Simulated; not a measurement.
**Geometry relaxation, with input and output: W2Si (part 1 of 2)**

System: W2Si (I4/mcm, 12 atoms in the cell).
Method: DFT PBEsol, scalar-relativistic, plane waves, PAW, no spin polarisation.

The structure derives from a Materials Project entry. It belongs to a series of runs on one base structure; here: 8 of 8 Ta sites taken by W, cell and atoms relaxed. Figures and captions count atoms from 1; the log counts them from 0 in places.

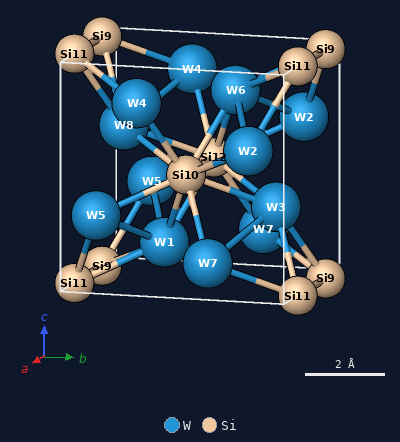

*The structure as given in the input (ball-and-stick view of the cell of the calculation, seen slightly off an axis; atoms are numbered from 1 in the order of the input).*

### The input
```yaml
crystal:
  lattice:
    - [0.0, 0.0, 4.884609863]
    - [5.9291656133, 0.0, 0.0]
    - [0.0, 5.9291656133, 0.0]
  atoms:
    - { symbol: W, position: [0.5, 0.340762014, 0.159237986] }
    - { symbol: W, position: [0.0, 0.840762014, 0.659237986] }
    - { symbol: W, position: [0.5, 0.840762014, 0.340762014] }
    - { symbol: W, position: [0.0, 0.340762014, 0.840762014] }
    - { symbol: W, position: [0.0, 0.159237986, 0.340762014] }
    - { symbol: W, position: [0.5, 0.659237986, 0.840762014] }
    - { symbol: W, position: [0.0, 0.659237986, 0.159237986] }
    - { symbol: W, position: [0.5, 0.159237986, 0.659237986] }
    - { symbol: Si, position: [0.25, 0.0, 0.0] }
    - { symbol: Si, position: [0.75, 0.5, 0.5] }
    - { symbol: Si, position: [0.75, 0.0, 0.0] }
    - { symbol: Si, position: [0.25, 0.5, 0.5] }
basis:
  ecutwfc: 420
kpoints:
  mp_grid: { grid: [8, 6, 6] }
hamiltonian:
  xc: pbesol
scf:
  occupations: { method: gaussian, width: 0.1 }
output:
  forces: true
  stress: true
  eigenvalues: true
relax:
  adjacent_minimum: "off"
  f_tol: 0.015
  max_steps: 60
  cell: { stress_tol: 0.15 }
```

Command:
```bash
dft run input.yaml --threads 2 --pin off --max-ram 5120MiB --backend cpu --events-out ev --progress --plain --runs-dir out
```

### Log
```
Engine: dft, aarch64-unknown-linux-gnu
Pseudopotentials: kind: paw
Pseudopotential: W, paw, valence charge 14, recommended cutoff 420 eV (normal), W.paw
Pseudopotential: Si, paw, valence charge 4, recommended cutoff 420 eV (normal), Si.paw
Functional definition: PBEsol
  exchange = pbesol_x
  correlation = pbesol_c
Crystal: 12 atoms, lattice volume = 171.718 Å³
Basis set: ecut = 420 eV, 3337 PW (Γ), exchange–correlation on 72×80×80 points (8 copies of the dense FFT grid, shifted against one another)
Bands: 77, of which v1, the nominal top of the filled ones, is band 64 counted from 1 (63 counted from 0)
Symmetry: 32 space group operations
Space group: I4/mcm (ITA 140), of the structure as read, at distance tolerance 5.6e-5 Å
k-points: 50 of 288
Non-local potential: W, projectors of the file, l = 0: 3, l = 1: 2, l = 2: 2, l = 3: 1
Non-local potential: Si, projectors of the file, l = 0: 2, l = 1: 2, l = 2: 2
PAW form: soft (Blöchl's): semilocal exchange-correlation on the pseudo side does not see the compensation charge
PAW frozen core: W, regenerated for the run's functional, and the local potential with it (the file was generated under x = pbe(κ = 0.804, μ = 0.2195149727645171), c = pbe(β = 0.06672455060314922))
PAW frozen core: Si, regenerated for the run's functional, and the local potential with it (the file was generated under x = pbe(κ = 0.804, μ = 0.2195149727645171), c = pbe(β = 0.06672455060314922))
PAW one-centre angular grid: W, 590 points (default); XC on 64 Gauss nodes
PAW one-centre angular grid: Si, 110 points (default); XC on 64 Gauss nodes
Initial density: superposition of atomic densities (neutral atoms: chi_scale 0, normalization atom), corrected by the library's trained network
Initial wavefunctions: pseudopotential atomic-orbital guess
Functional: x = pbesol(κ = 0.804, μ = 0.12345679012345678), c = pbesol(β = 0.046)
SCF iter   1: F=—  HF=-84540.784027 eV  |F-HF|=—  |Δ(HF+E_count)|=         —  Δρ=5.18e-3  dr2=5.32e-2  ethr=1.77e-3  ⟨swp⟩=5.8  Hψ=15245  notcnv=0
preconditioner: auto → Kerker (q_TF=auto, 2.598 Å⁻¹)  [metal: Δε(μ)=0.004 eV  Ē_g=5.984 eV  σ=0.100 eV  W_gap=0.02  n_scr=48 (ndim 8)  ℏωp=22.7 eV  f_vac=0.000  D(μ)=6.27/eV (n_scr^D=46)]
SCF iter   2: F=—  HF=-84540.773020 eV  |F-HF|=—  |Δ(HF+E_count)|=   1.10e-2  Δρ=2.86e-3  dr2=1.54e-2  ethr=4.16e-5  ⟨swp⟩=1.8  Hψ=4629  notcnv=0
SCF iter   3: F=—  HF=-84540.769021 eV  |F-HF|=—  |Δ(HF+E_count)|=   4.00e-3  Δρ=3.35e-4  dr2=4.40e-4  ethr=1.20e-5  ⟨swp⟩=2.0  Hψ=4977  notcnv=0
SCF iter   4: F=—  HF=-84540.768911 eV  |F-HF|=—  |Δ(HF+E_count)|=   1.11e-4  Δρ=1.02e-4  dr2=2.77e-5  ethr=3.44e-7  ⟨swp⟩=2.0  Hψ=5239  notcnv=0
SCF iter   5: F=—  HF=-84540.769178 eV  |F-HF|=—  |Δ(HF+E_count)|=   2.67e-4  Δρ=1.53e-5  dr2=2.88e-7  ethr=2.17e-8  ⟨swp⟩=2.0  Hψ=5249  notcnv=0
SCF iter   6: F=-84540.769178 eV  HF=-84540.769178 eV  |F-HF|=5.94e-9  |Δ(HF+E_count)|=   3.42e-8  Δρ=2.74e-6  dr2=1.22e-8  ethr=7.81e-11  ⟨swp⟩=10.6  Hψ=16121  notcnv=0
SCF 1 converged in 6 iterations: F = -84540.769178 eV  dr2 = 1.22e-8
  greatest PAW one-centre occupation: 1.000 electrons in one spin orbital (limit 2), on the W atom at site 5 (counted from 0), in its partial waves of l = 0
relax step   1: F+E_penalty+E_count = -84540.76917760 eV  Δ(F+E_penalty+E_count) = +0.000e0 eV  max|allowed force component| = 6.117e-3 eV/Å  Δτ_max = 0.0000 Å  P = -0.029 GPa  Ω = 171.718 Å³  (6 SCF iters, dr2 threshold 1.00e-7 eV, accepted)
Crystal: 12 atoms, lattice volume = 171.674 Å³
Basis set: ecut = 420 eV, 3353 PW (Γ), exchange–correlation on 72×80×80 points (8 copies of the dense FFT grid, shifted against one another)
Initial density: handed on by an earlier stage of this run
Initial wavefunctions: those handed on with the density
iter 1 solved again at ethr=9.81e-8 eV; its pass at ethr=3.10e-3 eV (dr2=1.26e-4 eV) is discarded
SCF iter   1: F=—  HF=-84540.769756 eV  |F-HF|=—  |Δ(HF+E_count)|=         —  Δρ=3.11e-4  dr2=1.51e-4  ethr=9.81e-8  ⟨swp⟩=3.0  Hψ=18707  notcnv=0
preconditioner: auto → Kerker (q_TF=auto, 2.598 Å⁻¹)  [metal: Δε(μ)=0.014 eV  Ē_g=5.989 eV  σ=0.100 eV  W_gap=0.08  n_scr=48 (ndim 8)  ℏωp=22.7 eV  f_vac=0.000  D(μ)=6.21/eV (n_scr^D=46)]
SCF iter   2: F=—  HF=-84540.770011 eV  |F-HF|=—  |Δ(HF+E_count)|=   2.55e-4  Δρ=1.83e-4  dr2=5.78e-5  ethr=9.81e-8  ⟨swp⟩=1.0  Hψ=3850  notcnv=0
iter 3 did not close the SCF: its close was put off for the readings that it lacked (scf_convergence_deferred on its scf_iter line)
SCF iter   3: F=-84540.769991 eV  HF=-84540.769992 eV  |F-HF|=3.07e-7  |Δ(HF+E_count)|=   1.92e-5  Δρ=2.17e-5  dr2=6.27e-7  ethr=4.52e-8  ⟨swp⟩=2.0  Hψ=5106  notcnv=0
iter 4 did not close the SCF: its close was put off for the readings that it lacked (scf_convergence_deferred on its scf_iter line)
SCF iter   4: F=-84540.769991 eV  HF=-84540.769991 eV  |F-HF|=1.02e-9  |Δ(HF+E_count)|=   1.34e-7  Δρ=2.31e-6  dr2=4.88e-9  ethr=4.89e-10  ⟨swp⟩=2.0  Hψ=5434  notcnv=0
iter 5 did not close the SCF: its close was put off for the readings that it lacked (scf_convergence_deferred on its scf_iter line)
SCF iter   5: F=-84540.769991 eV  HF=-84540.769991 eV  |F-HF|=5.82e-11  |Δ(HF+E_count)|=   1.11e-9  Δρ=5.98e-7  dr2=3.48e-10  ethr=3.81e-12  ⟨swp⟩=2.2  Hψ=6732  notcnv=0
SCF iter   6: F=-84540.769991 eV  HF=-84540.769991 eV  |F-HF|=4.37e-11  |Δ(HF+E_count)|=  1.46e-11  Δρ=7.72e-8  dr2=7.19e-12  ethr=1.00e-12  ⟨swp⟩=1.1  Hψ=8039  notcnv=0
SCF 2 converged in 6 iterations: F = -84540.769991 eV  dr2 = 7.19e-12
relax step   2: F+E_penalty+E_count = -84540.76999150 eV  Δ(F+E_penalty+E_count) = -8.139e-4 eV  max|allowed force component| = 1.092e-2 eV/Å  Δτ_max = 0.0012 Å  P = +0.005 GPa  Ω = 171.674 Å³  energy of the carried Pulay correction = +1.268e-5 eV  (6 SCF iters, dr2 threshold 6.62e-7 eV, accepted)
Initial wavefunctions: pseudopotential atomic-orbital guess (no wavefunctions were taken with the density)
iter 1 solved again at ethr=3.09e-7 eV; its pass at ethr=3.10e-3 eV (dr2=3.95e-4 eV) is discarded
SCF iter   1: F=—  HF=-84540.769695 eV  |F-HF|=—  |Δ(HF+E_count)|=         —  Δρ=2.59e-5  dr2=3.28e-8  ethr=3.09e-7  ⟨swp⟩=3.4  Hψ=24272  notcnv=0
eigensolver tolerance schedule: the retry pair's looser diagonalisation over-reported the residual by 12042.68 of it (diagonalisation noise at an unbounded share of the residual, at the tolerance the schedule requests for it); recorded, not acted on — ethr = c·dr2/N_el stays at c = 1.0e-1
SCF iter   2: F=—  HF=-84540.769980 eV  |F-HF|=—  |Δ(HF+E_count)|=   2.85e-4  Δρ=1.32e-5  dr2=8.16e-9  ethr=2.56e-11  ⟨swp⟩=4.0  Hψ=9539  notcnv=0
iter 3 did not close the SCF: its close was put off for the readings that it lacked (scf_convergence_deferred on its scf_iter line)
SCF iter   3: F=-84540.769980 eV  HF=-84540.769980 eV  |F-HF|=2.91e-11  |Δ(HF+E_count)|=   5.40e-9  Δρ=1.92e-6  dr2=1.97e-10  ethr=6.37e-12  ⟨swp⟩=1.0  Hψ=3850  notcnv=0
iter 4 did not close the SCF: its close was put off for the readings that it lacked (scf_convergence_deferred on its scf_iter line)
SCF iter   4: F=-84540.769980 eV  HF=-84540.769980 eV  |F-HF|=0.00e0  |Δ(HF+E_count)|=  2.91e-11  Δρ=1.58e-7  dr2=1.76e-11  ethr=1.00e-12  ⟨swp⟩=1.0  Hψ=3850  notcnv=0
iter 5 did not close the SCF: its close was put off for the readings that it lacked (scf_convergence_deferred on its scf_iter line)
SCF iter   5: F=-84540.769980 eV  HF=-84540.769980 eV  |F-HF|=2.91e-11  |Δ(HF+E_count)|=    0.00e0  Δρ=4.10e-8  dr2=1.91e-12  ethr=1.00e-12  ⟨swp⟩=1.0  Hψ=3850  notcnv=0
iter 6 did not close the SCF: its close was put off for the readings that it lacked (scf_convergence_deferred on its scf_iter line)
SCF iter   6: F=-84540.769980 eV  HF=-84540.769980 eV  |F-HF|=5.82e-11  |Δ(HF+E_count)|=  2.91e-11  Δρ=1.92e-8  dr2=3.85e-13  ethr=1.00e-12  ⟨swp⟩=1.0  Hψ=3850  notcnv=0
SCF iter   7: F=-84540.769980 eV  HF=-84540.769980 eV  |F-HF|=4.37e-11  |Δ(HF+E_count)|=  2.91e-11  Δρ=7.82e-9  dr2=6.38e-14  ethr=1.00e-12  ⟨swp⟩=1.8  Hψ=8597  notcnv=0
SCF 3 converged in 7 iterations: F = -84540.769980 eV  dr2 = 6.38e-14
  greatest PAW one-centre occupation: 1.000 electrons in one spin orbital (limit 2), on the W atom at site 7 (counted from 0), in its partial waves of l = 0
relax step   3: F+E_penalty+E_count = -84540.76997979 eV  Δ(F+E_penalty+E_count) = +1.171e-5 eV  max|allowed force component| = 1.092e-2 eV/Å  Δτ_max = 0.0000 Å  P = +0.005 GPa  Ω = 171.674 Å³  stress off target by 1.22e-1 GPa  SCF on the basis re-selected at this cell (its energy is not comparable with the rows above)  (7 SCF iters)
```

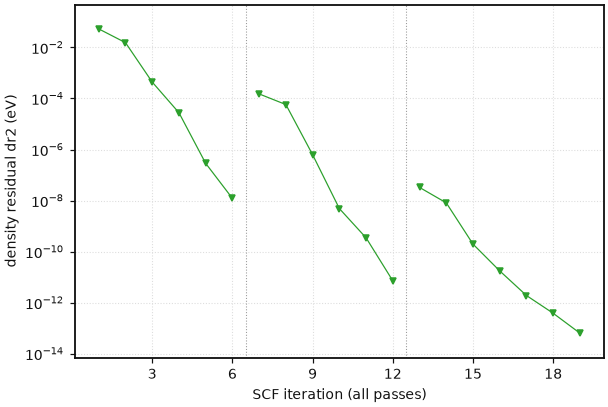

*Convergence of the self-consistent field: density residual dr2 against the SCF iteration. The dotted lines part the SCF passes of the relaxation: geometry steps, rejected trials and re-solves on a re-selected basis.*

The passes take 6, 6 and 7 iterations.

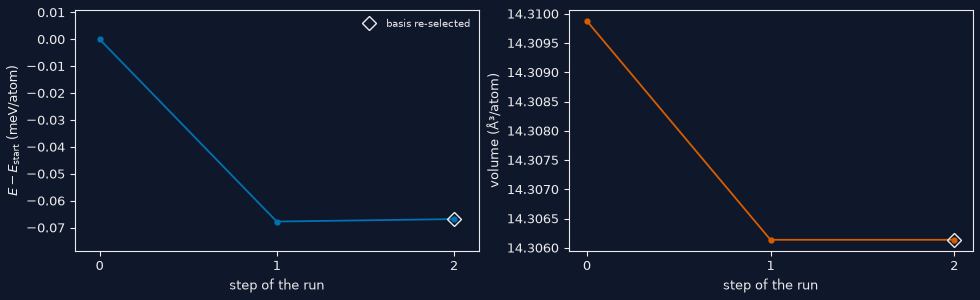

*Progress of the relaxation, step by step (the first geometry is step 0 here and step 1 in the log).*

The energy falls by 0.1 meV per atom in 1 geometry step. The largest force component goes from 0.0061 to 0.011 eV/Å. Pressure: −0.03 GPa at the start and 0.01 GPa at the end. No atom moves by more than 0.005 Å relative to the cell. Distances before and after: Si10–Si12 2.442 → 2.436 Å. The space group stays I4/mcm (No. 140). A last SCF at the same geometry on a re-selected plane-wave basis shifts the energy by +0.0 meV per atom. (Atoms are counted from 1 in the order of the input.)

```
basis re-selected at this cell: Δ(F+E_penalty+E_count) = +1.171e-5 eV, ΔP = -0.000 GPa vs the last step (what re-selecting the basis moved, of the pressure what is left beyond the Pulay correction that the steps carried, after the strain that the cell walked since its last selection, with what the two solves' SCF thresholds leave and, on support functions, any second-order correction that the steps lacked; it is no measure of the basis error at this ecutwfc). This SCF's stress stands 1.22e-1 GPa from its target on what of the cell is left free (relax.cell.stress_tol is 1.50e-1 GPa) and its largest allowed force component is 1.09e-2 eV/Å (relax.f_tol is 1.50e-2 eV/Å): within both
SCF converged after 7 iterations
Free energy (F): -84540.769980 eV
Harris-Foulkes:  -84540.769980 eV  (|F-HF|=4.37e-11)
Internal energy: -84540.738911 eV  (E = F + TS)
E sigma→0 (E₀):  -84540.754445 eV
Entropy (-TS):   -0.031069 eV (-2.589 meV/atom)
Fermi energy:    20.200161 eV
--- Per-component energies (eV) ---
  E_band       = -700.528036
  E_kinetic    = 3798.139641
  E_local      = -5738.347234  (includes V_loc(G=0)·N_el)
  E_nonlocal   = 128.278949
  E_hartree    = 2128.497502
  E_xc         = -2354.693675
  E_vxc        = -2114.898889  (∫ρ·V_xc dr)
  E_paw        = -69486.774827  (= ΣΔE_a)
  E_vpaw       = -1030.695002  (= ΣTr[D̂ρ^β])
  E_aug_tail   = -0.000499  (compensation charges beyond the density's cutoff)
  E_ewald      = -13017.739348
  E_core_change = 1.900580  (= ΣΔE_core)
  E_smearing   = -0.031069  (= −TS)
  E_closure    = -0.000000  (closes the sum)
  Σ components = -84540.769980   (vs F -84540.769980, Δ=0.00e0)
```

Cost: the PBEsol cell relaxation behind this (12 atoms in its input) needed 78 s of wall time on 2 threads of Arm Neoverse V2, with a peak memory of 0.78 GiB. The host was shared with other jobs. The program was a development build.
